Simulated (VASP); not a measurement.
# Density of states of InSe

InSe, hexagonal, space group P6₃/mmc (No. 194); a = 4.009 Å and c = 17.016 Å. Calculated in VASP with the PBEsol functional (10 × 10 × 2 k-points). The cell was relaxed with PBEsol. Zero is the top of the valence band.

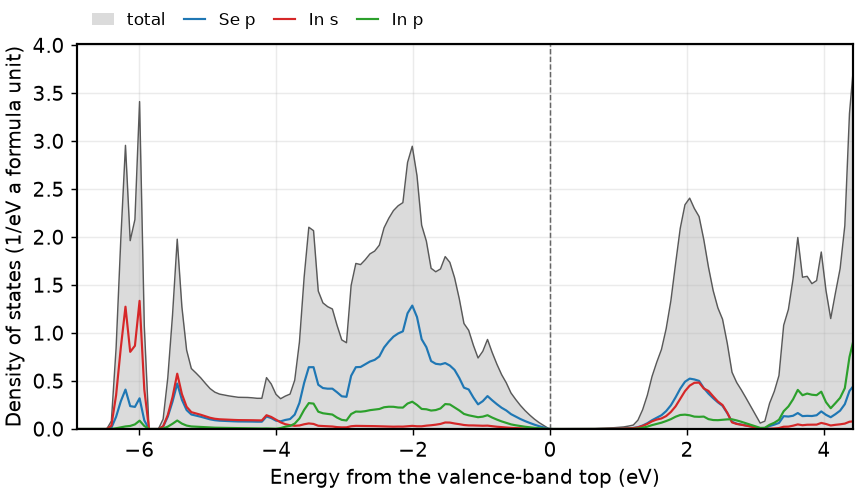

A gap of 0.42 eV parts the filled from the empty states on this mesh. A run along a band path gives 0.38 eV. The filled states reach without a break from zero down to about −5.7 eV and hold 6 electrons a formula unit; taken together they are mainly Se p (about 35 %). Below them, between −6.4 and −5.9 eV, lie states for 1 electron: mainly In s (about 40 %). The run's other 12 electrons a formula unit lie deeper. Gaps from PBEsol tend to be too small. Just above the gap the states are so sparse that the curve seems empty up to about 1.1 eV. The curves by orbital and the shares of the total count only what lies inside spheres round the atoms; the rest lies between them. The run leaves out spin–orbit coupling, which for In splits and shifts bands noticeably.

The run (VASP, SCF and DOS, PBEsol, InSe, 8 atoms, k-mesh 10×10×2, cutoff 400 eV) took 65 s on 4 MPI ranks of Intel Xeon Platinum 8488C (Sapphire Rapids), shared host.
